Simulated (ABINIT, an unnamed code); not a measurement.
# MgH2 (P4_2/mnm): Bethe-Salpeter spectra with ABINIT, part 2 of 3

Aim: the absorption spectrum of MgH2 (P4_2/mnm) with electron-hole interaction, and what each part of the kernel does.

ABINIT 10.8.3 and the unnamed code; PBE and many-body steps on it, plane waves. Known limits of the many-body steps: not at the basis limit; coarse k mesh; bindings not settled in the k mesh.

So far. Step 5 (Excitons): The lowest state lies at 5.919 eV, 0.719 eV under the direct gap. Step 6 (Triplet (no exchange term)): The lowest triplet lies at 5.836 eV; without spin-orbit coupling triplets are dark, so no spectrum is read.

### Step 7. Beyond Tamm-Dancoff

Level of this step: Bethe-Salpeter equation on PBE with a scissors shift, plane waves, norm-conserving pseudopotentials (ABINIT).

The input, run.abi:

```
acell 3*1.0 Angstrom
rprim 
  4.516800000000 0.000000000000 0.000000000000
  0.000000000000 4.516800000000 0.000000000000
  0.000000000000 0.000000000000 3.020500000000
ntypat 2
znucl 12 1
natom 6
typat 1 1 2 2 2 2
xred 
  0.000000000000 0.000000000000 0.000000000000
  0.500000000000 0.500000000000 0.500000000000
  0.306000000000 0.306000000000 0.000000000000
  0.194000000000 0.806000000000 0.500000000000
  0.694000000000 0.694000000000 0.000000000000
  0.806000000000 0.194000000000 0.500000000000
pp_dirpath "pseudos"
pseudos "Mg.upf, H.upf"
ecut 38
ngkpt 4 4 4
nshiftk 1
shiftk 0 0 0
kptopt 1
chksymbreak 0
istwfk *1
occopt 1
irdwfk 1
optdriver 99
bs_calctype 1
mbpt_sciss 1.973 eV
bs_loband 9
nband 16
bs_exchange_term 1
bs_coulomb_term 11
bs_coupling 1
bs_algorithm 1
bs_freq_mesh 0 11 0.1 eV
zcut 0.15 eV
ecuteps 4
ecutwfn 19
inclvkb 2
irdscr 1
indata_prefix "in"
outdata_prefix "out"
tmpdata_prefix "tmp"
```

Launch:

```
$ OMP_NUM_THREADS=1 mpirun -n 8 abinit run.abi > log
```

Numbers of over 12 decimals in the logs are rounded to 6 here.

Log:

```text
.Version 10.8.3 of ABINIT. v10.8.2 released Aug 2026.

 Symmetries : space group P4_2/m n m (#136); Bravais tP (primitive tetrag.)
[... echo of the input left out ...]
== DATASET  1 ==================================================================
-   mpi_nproc: 8, omp_nthreads: 1 (-1 if OMP is not activated)

--- !DatasetInfo
iteration_state: {dtset: 1, }
dimensions: {natom: 6, nkpt: 18, mband: 16, nsppol: 1, nspinor: 1, nspden: 1, mpw: 1663, }
cutoff_energies: {ecut:  19.0, pawecutdg:  -1.0, }
electrons: {nelect:   2.40000000E+01, charge:   0.00000000E+00, occopt:   1.00000000E+00, tsmear:   1.00000000E-02, }

 Exciton: Calculation of dielectric properties by solving the Bethe-Salpeter equation
 in frequency domain and reciprocal space on a transitions basis set.
 Based on a program developed by L. Reining, V. Olevano, F. Sottile,
 S. Albrecht, and G. Onida. Incorporated in ABINIT by M. Giantomassi.

.Using double precision arithmetic ; gwpc =  8

[... cell and pseudopotentials left out ...]
--------------------------------------------------------------------------------

 ==== K-mesh for the wavefunctions ====
 Number of points in the irreducible wedge :    18
[... list of points left out ...]
 Together with 16 symmetry operations and time-reversal symmetry
 yields    64 points in the full Brillouin Zone.

 ==== Q-mesh for the screening function ====
 Number of points in the irreducible wedge :    18
[... list of points left out ...]
 Together with 16 symmetry operations and time-reversal symmetry
 yields    64 points in the full Brillouin Zone.

 vcoul_init : cutoff-mode = AUXILIARY_FUNCTION
 q-points for optical limit:   1
     1)      0.000010    0.000020    0.000030
 setmesh: FFT mesh size selected  =    30x   30x   20
[...]
q = (  0.000000  0.000000  0.908443) [r.l.u.]
 q = (  1.358469  0.000000  0.000000) [r.l.u.]
 q = (  0.000000  1.358469  0.000000) [r.l.u.]
 q = (  0.000000  0.000000  0.908443) [r.l.u.]
 Number of electrons calculated from density =   23.9111; Expected =   24.0000
 average of density, n =  0.057499
 r_s =    1.6072
 omega_plasma =   23.1306 [eV]

. Writing resonant excitonic Hamiltonian on file out_BSR; file size=   0.01 [Gb].
. Writing coupling excitonic Hamiltonian on file out_BSC; file size=   0.01 [Gb].
. Direct diagonalization of the full excitonic Hamiltonian, Matrix size= 2048
. Using LAPACK sequential version to solve FHv = ev with H positive definite.
 First excitonic eigenvalue:    5.92 [eV].
 Last  excitonic eigenvalue:   17.46 [eV].

 GW  direct gap       6.64  0.00 [eV]
 EXC direct gap       5.92  0.00 [eV]
 EXC binding energy   0.72  0.00 [eV]

 Excitonic eigenvalues up to the GW energy gap [eV]
*** (  5.92  0.00)
*** (  5.95  0.00)
*** (  6.00  0.00)
[...]
*** (  6.60  0.00)
*** (  6.60  0.00)

 Macroscopic dielectric function:
 omega [eV] <KS_RPA_nlf>  <GW_RPA_nlf>  <BSE>
   0.0000   3.7423   0.0000   3.0964   0.0000   3.4387  -0.0000
   0.1000   3.7430   0.0021   3.0967   0.0009   3.4391   0.0015
   0.2000   3.7451   0.0042   3.0976   0.0018   3.4406   0.0030
[...]
0.8000   3.7876   0.0173   3.1158   0.0074   3.4706   0.0122
   0.9000   3.7999   0.0197   3.1211   0.0083   3.4792   0.0138

 Writing KS-RPA macroscopic dielectric function without local fields to file: out_RPA_NLF_MDF
 Writing GW-RPA macroscopic dielectric function without local fields to file: out_GW_NLF_MDF
 Writing EXC Macroscopic dielectric function to file: out_EXC_MDF

== END DATASET(S) ==============================================================
================================================================================

 -outvars: echo values of variables after computation  --------
           etotal      0.0000000000E+00
            nband          16
             nkpt          18
          spgroup         136
 [... the other variables as echoed above ...]

 Calculation completed.
```

This step gave:

| Property | Result |
| --- | --- |
| direct gap of the transition levels | 6.638 eV |
| transitions in the window | 1024 |
| lowest state | 5.92 eV |
| binding of the lowest state below the direct gap | 0.7184 eV |
| Coulomb term of one mesh cell | 0.7083 eV |

The binding is 1.0 times the screened Coulomb term of one mesh cell (0.71 eV), so it is not shown settled.

The lowest state lies at 5.920 eV, 0.718 eV under the direct gap.

The ε₂ has structure finer than the step of the table below, so its rows give means over 1 eV, whole bins alone (the curve runs from 0 to 10.9 eV). Peaks (eV: height): BSE 6.9: 23.0; no electron-hole interaction 7.8: 13.9; Kohn-Sham, no shift 5.8: 13.4.

Mean over the three Cartesian directions of q; broadening 0.15 eV; transition window only. Limits: finite bands, cutoff and mesh; coarse k mesh; exciton not shown settled in the k mesh. The ε₂ by photon energy; means over each step:

| photon energy (eV) | BSE | no electron-hole interaction | Kohn-Sham, no shift |
| --- | --- | --- | --- |
| 1 | 0.0156 | 0.00940 | 0.0225 |
| 2 | 0.0359 | 0.0207 | 0.0544 |
| 3 | 0.0699 | 0.0370 | 0.121 |
| 4 | 0.146 | 0.0655 | 0.458 |
| 5 | 0.466 | 0.131 | 2.96 |
| 6 | 4.87 | 0.499 | 10.9 |
| 7 | 12.2 | 3.05 | 6.03 |
| 8 | 4.62 | 11.0 | 3.81 |
| 9 | 2.44 | 5.91 | 1.75 |
| 10 | 1.23 | 3.75 | 0.873 |

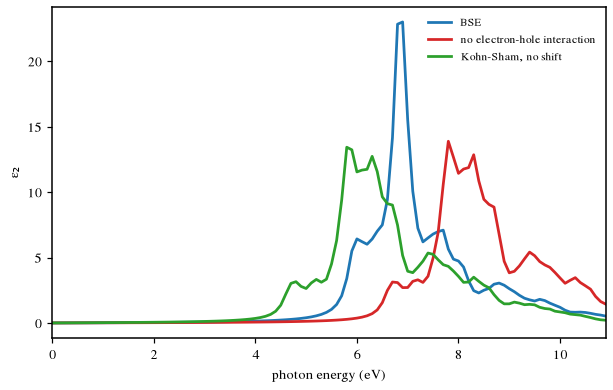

ε₂, plotted against photon energy.

### Step 8. Dielectric constant by perturbation theory

This step: unnamed code; DFT, PBE, linear response to an electric field, plane waves, PAW.

ε∞ sets how strongly the crystal screens. Perturbation theory gives it with local fields and without a sum over empty bands.

The input, input.yaml:

```yaml
crystal:
  lattice:
    - [4.5168, 0.0, 0.0]
    - [0.0, 4.5168, 0.0]
    - [0.0, 0.0, 3.0205]
  atoms:
    - { symbol: Mg, position: [0.0, 0.0, 0.0] }
    - { symbol: Mg, position: [0.5, 0.5, 0.5] }
    - { symbol: H, position: [0.306, 0.306, 0.0] }
    - { symbol: H, position: [0.194, 0.806, 0.5] }
    - { symbol: H, position: [0.694, 0.694, 0.0] }
    - { symbol: H, position: [0.806, 0.194, 0.5] }
kpoints:
  mp_grid: { grid: [6, 6, 8] }
hamiltonian:
  xc: pbe
scf:
  occupations: { method: fixed }
dielectric: {}
```

Launch:

```
$ dft run input.yaml --threads 8 --pin off --max-ram 14745MiB --backend cpu --events-out ev --progress --plain --runs-dir out
```

Log:

```text
Engine: dft, aarch64-unknown-linux-gnu
Pseudopotentials: kind: paw
Pseudopotential: Mg, paw, valence charge 10, recommended cutoff 420 eV (normal), Mg.paw
Pseudopotential: H, paw, valence charge 1, recommended cutoff 420 eV (normal), H.paw
Functional definition: PBE
  parameter kappa = 0.804
  parameter beta = 0.066725
  exchange = pbe_x(kappa = kappa, mu = beta*pi^2/3)
  correlation = pbe_c(beta = beta)
[...]
site 2:
[...]
site 3:
[...]
site 4:
[...]
0.00000    0.00000   -0.98548
    site 5:
        -0.93742    0.22564    0.00000
         0.22564   -0.93742    0.00000
         0.00000    0.00000   -0.98548
  Z* charge neutrality: 7.180e-4 e pre-enforcement
  solved inside a basis spanned on kpoints, on 6×6×8 k-points, its susceptibility summed on 8×8×12: ε∞ is read to err by 9.0e-3, Z* by 1.1e-2 e (field_mesh: kpoints solves on kpoints); Z* is corrected for what the basis lacks
[key lines of the parts left out:]
SCF converged after 6 iterations
Free energy (F): -3912.184559 eV
Fermi energy:    1.776463 eV
```

Wall time 8.1 s (8 threads); peak memory 0.69 GiB; 57 s of CPU time.

The field response gives a mean ε∞ of 3.97, which the model screening below takes as its input.

### Step 9. Model screening

This step: ABINIT 10.8.3; Bethe-Salpeter equation on PBE with a scissors shift, plane waves, norm-conserving pseudopotentials.

run.abi: that of step 7 with these lines changed.

```diff
@@ -31,8 +31,8 @@
 bs_loband 9
-nband 16
+nband 18
 bs_exchange_term 1
-bs_coulomb_term 11
-bs_coupling 1
-bs_algorithm 1
-bs_freq_mesh 0 11 0.1 eV
+bs_coulomb_term 21
+bs_coupling 0
+bs_algorithm 2
+bs_freq_mesh 0 13 0.1 eV
 zcut 0.15 eV
@@ -41,3 +41,6 @@
 inclvkb 2
-irdscr 1
+mdf_epsinf 3.97
+irdden 1
+bs_haydock_niter 300
+bs_haydock_tol -0.02 0
 indata_prefix "in"
```

Launch:

```
$ OMP_NUM_THREADS=1 mpirun -n 8 abinit run.abi > log
```

Log:

```text
.Version 10.8.3 of ABINIT. v10.8.2 released Aug 2026.

 Symmetries : space group P4_2/m n m (#136); Bravais tP (primitive tetrag.)
[... echo of the input left out ...]
== DATASET  1 ==================================================================
-   mpi_nproc: 8, omp_nthreads: 1 (-1 if OMP is not activated)

--- !DatasetInfo
iteration_state: {dtset: 1, }
dimensions: {natom: 6, nkpt: 18, mband: 18, nsppol: 1, nspinor: 1, nspden: 1, mpw: 1663, }
cutoff_energies: {ecut:  19.0, pawecutdg:  -1.0, }
[...]
0.1000   3.9003   0.0021   3.2287   0.0009   3.5939   0.0015
   0.2000   3.9025   0.0043   3.2296   0.0019   3.5953   0.0029
[...]
0.8000   3.9459   0.0177   3.2484   0.0076   3.6250   0.0120
   0.9000   3.9585   0.0201   3.2538   0.0086   3.6335   0.0136

== END DATASET(S) ==============================================================
================================================================================

 -outvars: echo values of variables after computation  --------
           etotal      0.0000000000E+00
            nband          18
             nkpt          18
          spgroup         136
 [... the other variables as echoed above ...]

 Calculation completed.
```

Numbers from this step:

```yaml
direct_gap_of_the_transition_levels: 6.638 eV
transitions_in_the_window: 1536
coulomb_term_of_one_mesh_cell: 0.6526 eV
```

The ε₂ has structure finer than the step of the table below, so its rows give means over 1 eV, whole bins alone (the curve runs from 0 to 13 eV). Peaks (eV: height): BSE 7.0: 25.7; no electron-hole interaction 7.8: 13.9; Kohn-Sham, no shift 5.8: 13.4.

Mean over the three Cartesian directions of q; broadening 0.15 eV; transition window only. Limits: finite bands, cutoff and mesh; coarse k mesh; exciton not shown settled in the k mesh. ε₂ against photon energy; means over each step:

| photon energy (eV) | BSE | no electron-hole interaction | Kohn-Sham, no shift |
| --- | --- | --- | --- |
| 1 | 0.0154 | 0.00967 | 0.0229 |
| 2 | 0.0351 | 0.0213 | 0.0554 |
| 3 | 0.0672 | 0.0379 | 0.122 |
| 4 | 0.136 | 0.0668 | 0.461 |
| 5 | 0.389 | 0.133 | 2.96 |
| 6 | 3.87 | 0.502 | 10.9 |
| 7 | 12.8 | 3.05 | 6.04 |
| 8 | 5.57 | 11.0 | 3.86 |
| 9 | 2.96 | 5.93 | 2.31 |
| 10 | 1.83 | 3.80 | 1.73 |
| 11 | 1.14 | 2.29 | 0.688 |
| 12 | 0.584 | 1.71 | 0.589 |

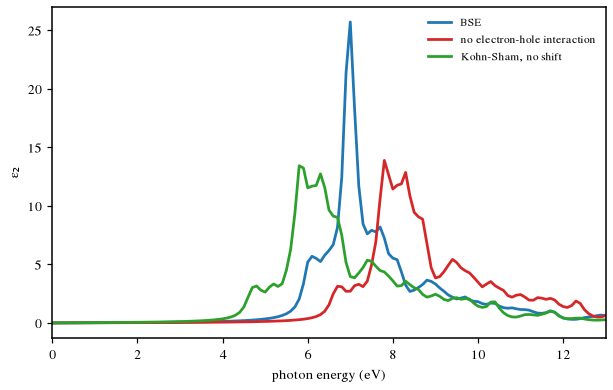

ε₂ against photon energy.

### Step 10. Empty states on the mesh, 4×4×6 mesh, 30 bands

This step: DFT, PBE, plane waves, norm-conserving pseudopotentials.

run.abi: that of step 9 with these lines changed.

```diff
@@ -19,28 +19,15 @@
 ecut 38
-ngkpt 4 4 4
+ngkpt 4 4 6
 nshiftk 1
-shiftk 0 0 0
-kptopt 1
+shiftk 0.11 0.21 0.31
+kptopt 3
 chksymbreak 0
+iscf -2
+irdden 1
 istwfk *1
-occopt 1
-irdwfk 1
-optdriver 99
-bs_calctype 1
-mbpt_sciss 1.973 eV
-bs_loband 9
-nband 18
-bs_exchange_term 1
-bs_coulomb_term 21
-bs_coupling 0
-bs_algorithm 2
-bs_freq_mesh 0 13 0.1 eV
-zcut 0.15 eV
-ecuteps 4
-ecutwfn 19
-inclvkb 2
-mdf_epsinf 3.97
-irdden 1
-bs_haydock_niter 300
-bs_haydock_tol -0.02 0
+nband 30
+nbdbuf 4
+tolwfr 1e-09
+nstep 60
+prtvol 0
 indata_prefix "in"
```

Log:

```text
.Version 10.8.3 of ABINIT. v10.8.2 released Aug 2026.

 Symmetries : space group P4_2/m n m (#136); Bravais tP (primitive tetrag.)
[... echo of the input left out ...]
== DATASET  1 ==================================================================
-   mpi_nproc: 8, omp_nthreads: 1 (-1 if OMP is not activated)

--- !DatasetInfo
iteration_state: {dtset: 1, }
dimensions: {natom: 6, nkpt: 96, mband: 30, nsppol: 1, nspinor: 1, nspden: 1, mpw: 4674, }
cutoff_energies: {ecut:  38.0, pawecutdg:  -1.0, }
[...]
-0.21691   -0.04018   -0.03540    0.00236    0.19544    0.20471    0.34393    0.35343
   0.39843    0.42851    0.50465    0.53441    0.53732    0.59676    0.64074    0.65388
   0.66103    0.72705    0.77028    0.80665    0.82022    0.83053
 prteigrs : prtvol=0 or 1, do not print more k-points.

== END DATASET(S) ==============================================================
================================================================================

 -outvars: echo values of variables after computation  --------
            nband          30
             nkpt          96
          spgroup         136
 [... the other variables as echoed above ...]

 Calculation completed.
```

This step gave:

```
gap                                                           : 3.948 eV
k of the valence top                                          : -0.2225, 0.0525, 0.0517
k of the conduction bottom                                    : -0.4725, -0.4475, -0.4483
least direct gap                                              : 4.726 eV
k points computed                                             : 96
lowest point of the top converged band, above the valence top : 16.36 eV
```

On this mesh the gap is 3.948 eV.

### Step 11. Denser, shifted k mesh (4×4×6)

This step: Bethe-Salpeter equation on PBE with a scissors shift, plane waves, norm-conserving pseudopotentials.

run.abi: that of step 10 with these lines changed.

```diff
@@ -24,10 +24,23 @@
 chksymbreak 0
-iscf -2
+istwfk *1
+occopt 1
+irdwfk 1
+optdriver 99
+bs_calctype 1
+mbpt_sciss 1.973 eV
+bs_loband 9
+nband 18
+bs_exchange_term 1
+bs_coulomb_term 21
+bs_coupling 0
+bs_algorithm 2
+bs_freq_mesh 0 13 0.1 eV
+zcut 0.15 eV
+ecuteps 3
+ecutwfn 19
+inclvkb 2
+mdf_epsinf 3.97
 irdden 1
-istwfk *1
-nband 30
-nbdbuf 4
-tolwfr 1e-09
-nstep 60
-prtvol 0
+bs_haydock_niter 300
+bs_haydock_tol -0.02 0
 indata_prefix "in"
```

Log:

```text
.Version 10.8.3 of ABINIT. v10.8.2 released Aug 2026.

 Symmetries : space group P4_2/m n m (#136); Bravais tP (primitive tetrag.)
[... echo of the input left out ...]
== DATASET  1 ==================================================================
-   mpi_nproc: 8, omp_nthreads: 1 (-1 if OMP is not activated)

--- !DatasetInfo
iteration_state: {dtset: 1, }
dimensions: {natom: 6, nkpt: 96, mband: 18, nsppol: 1, nspinor: 1, nspden: 1, mpw: 1663, }
cutoff_energies: {ecut:  19.0, pawecutdg:  -1.0, }
[...]
0.1000   3.9019   0.0021   3.2307   0.0009   3.7267   0.0017
   0.2000   3.9040   0.0043   3.2316   0.0019   3.7284   0.0034
[...]
0.8000   3.9473   0.0176   3.2503   0.0076   3.7623   0.0138
   0.9000   3.9598   0.0200   3.2557   0.0086   3.7721   0.0156

== END DATASET(S) ==============================================================
================================================================================

 -outvars: echo values of variables after computation  --------
           etotal      0.0000000000E+00
            nband          18
             nkpt          96
          spgroup         136
 [... the other variables as echoed above ...]

 Calculation completed.
```

Numbers from this step:

- direct gap of the transition levels: 6.698 eV
- transitions in the window: 2304
- Coulomb term of one mesh cell: 0.5701 eV

### Step 12. Empty states on the mesh, 6×6×8 mesh, 30 bands

This step: DFT, PBE, plane waves, norm-conserving pseudopotentials.

run.abi: that of step 11 with these lines changed.

```diff
@@ -19,3 +19,3 @@
 ecut 38
-ngkpt 4 4 6
+ngkpt 6 6 8
 nshiftk 1
@@ -24,23 +24,10 @@
 chksymbreak 0
+iscf -2
+irdden 1
 istwfk *1
-occopt 1
-irdwfk 1
-optdriver 99
-bs_calctype 1
-mbpt_sciss 1.973 eV
-bs_loband 9
-nband 18
-bs_exchange_term 1
-bs_coulomb_term 21
-bs_coupling 0
-bs_algorithm 2
-bs_freq_mesh 0 13 0.1 eV
-zcut 0.15 eV
-ecuteps 3
-ecutwfn 19
-inclvkb 2
-mdf_epsinf 3.97
-irdden 1
-bs_haydock_niter 300
-bs_haydock_tol -0.02 0
+nband 30
+nbdbuf 4
+tolwfr 1e-09
+nstep 60
+prtvol 0
 indata_prefix "in"
```

Log:

```text
.Version 10.8.3 of ABINIT. v10.8.2 released Aug 2026.

 Symmetries : space group P4_2/m n m (#136); Bravais tP (primitive tetrag.)
[... echo of the input left out ...]
== DATASET  1 ==================================================================
-   mpi_nproc: 8, omp_nthreads: 1 (-1 if OMP is not activated)

--- !DatasetInfo
iteration_state: {dtset: 1, }
dimensions: {natom: 6, nkpt: 288, mband: 30, nsppol: 1, nspinor: 1, nspden: 1, mpw: 4679, }
cutoff_energies: {ecut:  38.0, pawecutdg:  -1.0, }
[...]
-0.21803   -0.03785   -0.03558    0.00043    0.19342    0.20426    0.34807    0.35259
   0.40741    0.42368    0.49130    0.54672    0.54802    0.60222    0.63756    0.64271
   0.65525    0.73830    0.76322    0.81396    0.83273    0.83722
 prteigrs : prtvol=0 or 1, do not print more k-points.

== END DATASET(S) ==============================================================
================================================================================

 -outvars: echo values of variables after computation  --------
            nband          30
             nkpt         288
          spgroup         136
 [... the other variables as echoed above ...]

 Calculation completed.
```

This step gave:

- gap: 3.790 eV
- k of the valence top: 0.185, -0.1317, -0.0862
- k of the conduction bottom: 0.3517, 0.3683, -0.4612
- least direct gap: 4.609 eV
- k points computed: 288
- lowest point of the top converged band, above the valence top: 16.06 eV

On this mesh the gap is 3.790 eV.

### Step 13. Denser, shifted k mesh (6×6×8)

This step: Bethe-Salpeter equation on PBE with a scissors shift, plane waves, norm-conserving pseudopotentials.

run.abi: that of step 12 with these lines changed.

```diff
@@ -24,10 +24,23 @@
 chksymbreak 0
-iscf -2
+istwfk *1
+occopt 1
+irdwfk 1
+optdriver 99
+bs_calctype 1
+mbpt_sciss 1.973 eV
+bs_loband 9
+nband 18
+bs_exchange_term 1
+bs_coulomb_term 21
+bs_coupling 0
+bs_algorithm 2
+bs_freq_mesh 0 13 0.1 eV
+zcut 0.15 eV
+ecuteps 3
+ecutwfn 19
+inclvkb 2
+mdf_epsinf 3.97
 irdden 1
-istwfk *1
-nband 30
-nbdbuf 4
-tolwfr 1e-09
-nstep 60
-prtvol 0
+bs_haydock_niter 300
+bs_haydock_tol -0.02 0
 indata_prefix "in"
```

Log:

```text
.Version 10.8.3 of ABINIT. v10.8.2 released Aug 2026.

 Symmetries : space group P4_2/m n m (#136); Bravais tP (primitive tetrag.)
[... echo of the input left out ...]
== DATASET  1 ==================================================================
-   mpi_nproc: 8, omp_nthreads: 1 (-1 if OMP is not activated)

--- !DatasetInfo
iteration_state: {dtset: 1, }
dimensions: {natom: 6, nkpt: 288, mband: 18, nsppol: 1, nspinor: 1, nspden: 1, mpw: 1662, }
cutoff_energies: {ecut:  19.0, pawecutdg:  -1.0, }
[...]
0.1000   3.8961   0.0021   3.2263   0.0009   3.7195   0.0017
   0.2000   3.8983   0.0043   3.2273   0.0019   3.7212   0.0033
[...]
0.8000   3.9414   0.0176   3.2460   0.0076   3.7550   0.0137
   0.9000   3.9539   0.0200   3.2513   0.0085   3.7647   0.0155

== END DATASET(S) ==============================================================
================================================================================

 -outvars: echo values of variables after computation  --------
           etotal      0.0000000000E+00
            nband          18
             nkpt         288
          spgroup         136
 [... the other variables as echoed above ...]

 Calculation completed.
```

Numbers from this step:

```
direct gap of the transition levels : 6.582 eV
transitions in the window           : 6912
Coulomb term of one mesh cell       : 0.3953 eV
```

(Continued in part 3 of 3.)

[Paths, hosts, dates, memory and timing lines, banners, echoed tables and standing remarks are left out of the program output.]

[Logs are printed without paths, hosts, clocks, repeated set-up lines and the standing remarks that a program may print on its own settings, such as how far it seeks lower states.]

[Runs of the session that timed out or met a known fault of the program may be left out.]

[Hosts, paths, dates, database ids (printed as entryN), source tags and the programs' standing remarks are cut or masked in the printed files.]

[G0W0 gaps are taken among the corrected bands and points alone; a level outside them can change the order at an edge.]

[Where the unnamed code stands beside ABINIT at settings called matched, ABINIT's density can come from a denser mesh and the files from another edition; pairs whose starting gaps differed by over 0.03 eV were left out, so agreement reads better than it is.]
